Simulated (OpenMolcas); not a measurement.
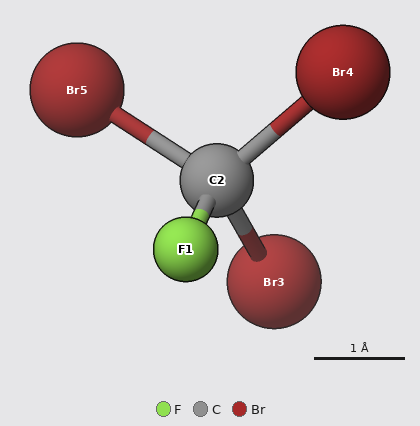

**Figure 1.** The structure (ball-and-stick view, seen at a tilt; atoms are numbered from 1 in the order of the input). Bond lengths as drawn: Br–C 1.95 Å and C–F 1.32 Å.

CBr3F: single-point calculation

- system: CBr3F, SMILES FC(Br)(Br)Br
- method: PBE50/6-31G, RKS (OpenMolcas 26.06)

The geometry comes from this level: GFN2-xTB.

### What the program printed
```
--- Start Module: gateway ---

                                              &GATEWAY

                       available to each process: 1.9 GB of memory, 1 thread

 Basis Set     1 Label: F.6-31G
 Basis set is read from library:.
 basistype.tbl is not found

 Basis Set     2 Label: C.6-31G
 Basis set is read from library:.
 basistype.tbl is not found

 Basis Set     3 Label: BR.6-31G
 Basis set is read from library:.
 basistype.tbl is not found

++    Symmetry information:
      ---------------------

                    Character Table for C1

                             E
                    a        1  x, y, xy, Rz, z, xz, Ry, yz, Rx, I
--

++    Basis set information:
      ----------------------

      Basis set label: F.6-31G.........

      Electronic valence basis set:
      ------------------
      Associated Effective Charge   9.000000 au
      Associated Actual Charge      9.000000 au
      Nuclear Model: Point charge

      Shell  nPrim  nBasis  Cartesian Spherical Contaminant
         s      10       3        X
         p       4       2        X

      Basis set label: C.6-31G.........

      Electronic valence basis set:
      ------------------
      Associated Effective Charge   6.000000 au
      Associated Actual Charge      6.000000 au
      Nuclear Model: Point charge

      Shell  nPrim  nBasis  Cartesian Spherical Contaminant
         s      10       3        X
         p       4       2        X

      Basis set label: BR.6-31G.........

      Electronic valence basis set:
      ------------------
      Associated Effective Charge  35.000000 au
      Associated Actual Charge     35.000000 au
      Nuclear Model: Point charge

      Shell  nPrim  nBasis  Cartesian Spherical Contaminant
         s      22       5        X
         p      16       4        X
         d       4       2                 X
--

++    Molecular structure info:
      -------------------------

                    ************************************************
                    **** Cartesian Coordinates / bohr, angstrom ****
                    ************************************************

     Center  Label                x              y              z                     x              y              z
        1      F1               2.267520      -1.472116       0.149610              1.199920      -0.779010       0.079170
        2      C2               0.172456      -0.112949       0.010790              0.091260      -0.059770       0.005710
        3      BR3             -1.852914      -0.752073       3.015360             -0.980520      -0.397980       1.595660
        4      BR4             -1.679154      -1.107587      -3.005950             -0.888570      -0.586110      -1.590680
        5      BR5              1.092092       3.444725      -0.169811              0.577910       1.822870      -0.089860

                    ***************************************
                    *    InterNuclear Distances / bohr    *
                    ***************************************

               1 F1            2 C2            3 BR3           4 BR4           5 BR5
    1 F1       0.000000
    2 C2       2.501179        0.000000
    3 BR3      5.070401        3.679409        0.000000
    4 BR4      5.066228        3.676749        6.034298        0.000000
    5 BR5      5.065470        3.679047        6.035850        6.037138        0.000000

                    *******************************************
                    *    InterNuclear Distances / angstrom    *
                    *******************************************

               1 F1            2 C2            3 BR3           4 BR4           5 BR5
    1 F1       0.000000
    2 C2       1.323567        0.000000
    3 BR3      2.683141        1.947059        0.000000
    4 BR4      2.680933        1.945652        3.193213        0.000000
    5 BR5      2.680531        1.946868        3.194035        3.194716        0.000000
--

            Nuclear Potential Energy            988.21822999 au

--- Stop Module: gateway /rc=_RC_ALL_IS_WELL_ ---

--- Start Module: seward ---

                                              &SEWARD

                       available to each process: 1.9 GB of memory, 1 thread

               SEWARD will generate:
                  Multipole Moment integrals up to order  2
                  Kinetic Energy integrals
                  Nuclear Attraction integrals (point charge)
                  One-Electron Hamiltonian integrals
                  Velocity integrals
                  Orbital angular momentum around ( -0.5505   0.3577  -0.0362 )
                  Velocity quadrupole around ( -0.5505   0.3577  -0.0362 )
                  Two-Electron Repulsion integrals

                   Integrals are discarded if absolute value <: 1.00E-14
                   Integral cutoff threshold is set to       <: 1.00E-16

            Nuclear Potential Energy            988.21822999 au

      Basis set specifications :
      Symmetry species         a
      Basis functions           99

--- Stop Module: seward /rc=_RC_ALL_IS_WELL_ ---
--- Module seward spent 4 seconds ---

--- Start Module: scf ---

                                                &SCF

                       available to each process: 1.9 GB of memory, 1 thread

 ###############################################################################
 ###     Minimized-density-differences option turned off!                    ###
 ###############################################################################
++    Input section:
      --------------

      Header of the integral files:

      Cartesian coordinates in angstrom:
      -----------------------------------------------------
      No.  Label        X            Y            Z
      -----------------------------------------------------
       1   F1         1.19992000  -0.77901000   0.07917000
       2   C2         0.09126000  -0.05977000   0.00571000
       3   BR3       -0.98052000  -0.39798000   1.59566000
       4   BR4       -0.88857000  -0.58611000  -1.59068000
       5   BR5        0.57791000   1.82287000  -0.08986000
      -----------------------------------------------------
      Nuclear repulsion energy =  988.21822999
--

++    Orbital specifications:
      -----------------------

      Symmetry species               1
                                     a
      Frozen orbitals                0
      Occupied orbitals             60
      Secondary orbitals            39
      Deleted orbitals               0
      Total number of orbitals      99
      Number of basis functions     99
--

      Molecular charge                           0.000

      Numerical integration parameters
      --------------------------------
      Radial quadrature type:                         MHL
      Size of radial grid:                            75
      Lebedev angular grid:                           29
      Angular grid pruned with the crowding factor:  3.00E+00
                                 and fading factor:  6.00E+00
      Screening threshold for integral computation:   1.00E-11
      Radial quadrature accuracy:                     1.00E-25
      Maximum batch size:                             128
      AO values are stored on disk
      The same grid will be used for all iterations.

      DFT functional specifications
      -----------------------------
      Using Libxc version: 6.2.2
      Please cite the following reference:
      S. Lehtola, C. Steigemann, M. J.T. Oliveira, and M. A.L. Marques.,  SoftwareX 7, 1–5 (2018) doi:10.1016/j.softx.2017.11.002

      * PBE50

++    Optimization specifications:
      ----------------------------

      SCF Algorithm: Conventional
      D(i)-D(i-1) density differences are used
      Number of density matrices in core                 5
      Maximum number of NDDO SCF iterations            400
      Maximum number of HF SCF iterations              400
      Threshold for SCF energy change             1.00E-03
      Threshold for density matrix                1.00E-01
      Threshold for Fock matrix                   1.00E-01
      Threshold for linear dependence             1.00E-09
      Threshold at which DIIS is turned on        1.50E-01
      Maximum depth in the DIIS procedure                5
      Maximum depth in the BFGS Hessian update          30
      Threshold at which QNR/C2DIIS is turned on  7.50E-02
      Threshold for Norm(delta) (QNR/C2DIIS)      1.00E+00
      All orbitals punched on: SCFORB
--

      Input vectors read from INPORB
      Orbital file label: *Guess orbitals

++ Convergence information
                                   [...]      iterations: Energy and convergence statistics

Iter     Tot. [...]      One-elec.       Two-elec.     Energy      Max Dij or  Max Fij      DNorm      TNorm      AccCon     Time
         Energy          Energy          Energy        Change      Delta Norm                                                in Sec.

 The total and one-electron energies are shifted by a value of      7000. a.u.

   1  -858.111031677 -6048.108378376  4201.779116709   0.00E+00    3.76E-01*   3.05E-01*    1.83E+01   7.01E+02   None         1.
   2  -858.193547909 -6064.092046250  4217.680268351  -8.25E-02*   1.22E-01*   1.06E-01*    3.07E+00   7.03E+02   EDIIS        0.
   3  -858.418082821 -6057.683128793  4211.046815983  -2.25E-01*   3.17E-02    2.85E-02     1.07E+00   7.02E+02   c2DIIS       0.
   4  -858.457525474 -6056.737315114  4210.061559650  -3.94E-02*   3.39E-02    7.27E-03     3.31E-01   7.02E+02   QNRc2DIIS    0.
   5  -858.457286806 -6058.183618714  4211.508101918   2.39E-04*   1.88E-02    9.75E-03     1.69E-01   7.02E+02   QNRc2DIIS    0.
   6  -858.458319504 -6057.824016465  4211.147466972  -1.03E-03*   1.67E-03    9.95E-04     9.17E-02   7.02E+02   QNRc2DIIS    0.
   7  -858.458325776 -6057.611980228  4210.935424462  -6.27E-06    5.72E-04    3.13E-04     1.08E-02   7.02E+02   QNRc2DIIS    0.

       Convergence after   7 Iterations
--

 *****************************************************************************************************************************
 *                                             SCF/KS-DFT Program, Final results                                             *
 *                                                       Final Results                                                       *
 *****************************************************************************************************************************

::    Total KS-DFT energy                           -7858.4583257763
      One-electron energy                          -13057.6119802281
      Two-electron energy                            4210.9354244623
      Nuclear repulsion energy                        988.2182299895
      Kinetic energy (interpolated)                  7853.1116630044
      Virial theorem                                    1.0006808337
      Total spin, S(S+1)                                0.0000000000
      Total spin, S                                     0.0000000000
      Max non-diagonal density matrix element           0.0003732689
      Max non-diagonal Fock matrix element              0.0001632226

      All orbitals with orbital energies smaller than  E(LUMO)+0.5 are printed

++    Molecular orbitals:
      -------------------

      Title: RKS-DFT orbitals

      Molecular orbitals for symmetry species 1: a

          Orbital            1         2         3         4         5         6         7         8         9        10
          Energy         -485.4705 -485.4704 -485.4704  -63.5084  -63.5083  -63.5082  -57.1450  -57.1449  -57.1449  -57.1409
          Occ. No.          2.0000    2.0000    2.0000    2.0000    2.0000    2.0000    2.0000    2.0000    2.0000    2.0000

          Orbital           11        12        13        14        15        16        17        18        19        20
          Energy          -57.1408  -57.1408  -57.1407  -57.1407  -57.1406  -25.3634  -10.8467   -9.1640   -9.1639   -9.1638
          Occ. No.          2.0000    2.0000    2.0000    2.0000    2.0000    2.0000    2.0000    2.0000    2.0000    2.0000

          Orbital           21        22        23        24        25        26        27        28        29        30
          Energy           -6.9117   -6.9115   -6.9115   -6.8962   -6.8961   -6.8960   -6.8960   -6.8959   -6.8958   -2.8577
          Occ. No.          2.0000    2.0000    2.0000    2.0000    2.0000    2.0000    2.0000    2.0000    2.0000    2.0000

          Orbital           31        32        33        34        35        36        37        38        39        40
          Energy           -2.8573   -2.8571   -2.8528   -2.8523   -2.8523   -2.8519   -2.8519   -2.8518   -2.8385   -2.8385
          Occ. No.          2.0000    2.0000    2.0000    2.0000    2.0000    2.0000    2.0000    2.0000    2.0000    2.0000

          Orbital           41        42        43        44        45        46        47        48        49        50
          Energy           -2.8384   -2.8384   -2.8383   -2.8383   -1.4809   -1.0185   -0.9206   -0.9203   -0.7658   -0.6388
          Occ. No.          2.0000    2.0000    2.0000    2.0000    2.0000    2.0000    2.0000    2.0000    2.0000    2.0000

          Orbital           51        52        53        54        55        56        57        58        59        60
          Energy           -0.6387   -0.6259   -0.4836   -0.4835   -0.4163   -0.3998   -0.3997   -0.3744   -0.3743   -0.3614
          Occ. No.          2.0000    2.0000    2.0000    2.0000    2.0000    2.0000    2.0000    2.0000    2.0000    2.0000

          Orbital           61        62        63        64        65        66        67        68        69        70
          Energy           -0.0602    0.0091    0.0094    0.1460    0.2167    0.2943    0.2944    0.3298    0.3623    0.3625
          Occ. No.          0.0000    0.0000    0.0000    0.0000    0.0000    0.0000    0.0000    0.0000    0.0000    0.0000

          Orbital           71        72        73        74
          Energy            0.3756    0.3980    0.3981    0.4389
          Occ. No.          0.0000    0.0000    0.0000    0.0000

--

++    Molecular charges:
      ------------------

      Mulliken charges per centre and basis function type
      ---------------------------------------------------

                F1      C2      BR3     BR4     BR5
      1s       3.9954  3.5121  7.9473  7.9473  7.9474
      2px      1.5670  0.8497  5.6464  5.6970  5.8784
      2pz      1.9203  1.0834  5.2599  5.2555  5.9568
      2py      1.7728  0.9855  5.9210  5.8740  4.9923
      3d2+     0.0000  0.0000  1.9997  1.9997  1.9986
      3d1+     0.0000  0.0000  1.9987  1.9988  1.9999
      3d0      0.0000  0.0000  1.9992  1.9992  1.9996
      3d1-     0.0000  0.0000  1.9996  1.9995  1.9994
      3d2-     0.0000  0.0000  1.9998  1.9997  1.9993
      Total    9.2554  6.4307 34.7716 34.7707 34.7717

      N-E     -0.2554 -0.4307  0.2284  0.2293  0.2283

      Total electronic charge=  120.000000

      Total            charge=   -0.000000
--

++    Molecular properties:
      ---------------------

      Charge (e):
                      =   -0.0000
      Dipole Moment (debye):
      Origin of the operator (angstrom)=   -0.2913    0.1893   -0.0191
                   X= -6.7036E-01               Y=  4.2998E-01               Z= -4.7827E-02           Total=  7.9784E-01
      Quadrupole Moment (debye*angstrom):
      Origin of the operator (angstrom)=   -0.2913    0.1893   -0.0191
                  XX= -6.6429E+01              XY=  1.5292E+00              XZ= -1.5448E-01              YY= -6.5071E+01
                  YZ=  1.0740E-01              ZZ= -6.4086E+01
      In traceless form (debye*angstrom)
                  XX= -1.8500E+00              XY=  2.2937E+00              XZ= -2.3173E-01              YY=  1.8580E-01
                  YZ=  1.6110E-01              ZZ=  1.6642E+00
--

--- Stop Module: scf /rc=_RC_ALL_IS_WELL_ ---
--- Module scf spent 4 seconds ---

.##################.
.# Happy landing! #.
.##################.

    Timing: Wall=8.68 User=7.19 System=1.47
```

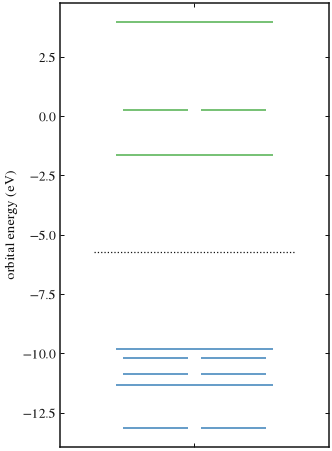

**Figure 2.** Orbital energies near the frontier; the dotted line parts filled from empty levels, and levels within 0.02 eV of each other stand side by side. Highest filled −9.83 eV, lowest empty −1.64 eV, 8.19 eV apart.

This output came from the following input.

### The input
```
&GATEWAY
BASLIB
$CurrDir
COORD
5
angstrom
F        1.199920      -0.779010       0.079170
C        0.091260      -0.059770       0.005710
Br      -0.980520      -0.397980       1.595660
Br      -0.888570      -0.586110      -1.590680
Br       0.577910       1.822870      -0.089860
BASIS
6-31G
GROUP
NoSym
&SEWARD
&SCF
KSDFT
HYB_GGA_XC_PBE50
THRESHOLDS
0.001 0.1 0.1 1
PRORBITALS
1 1
```

Launch command:
```bash
export MOLCAS_MEM=1860
pymolcas job.inp > job.log
```

### Key numbers

| quantity | value |
| --- | --- |
| outcome | converged |
| total energy | −7858.458326 hartree |
| basis functions | 99 |
| HOMO | −9.83 eV |
| LUMO | −1.64 eV |
| dipole moment | 0.80 debye |
| hardware | 1 thread of Arm Neoverse V1, 24 GiB of memory available, shared host |
| wall time | 9 s |
| peak memory | 0.55 GiB |

These settings are looser than, or depart from, a standard set-up, so the numbers are not reference values for this system.
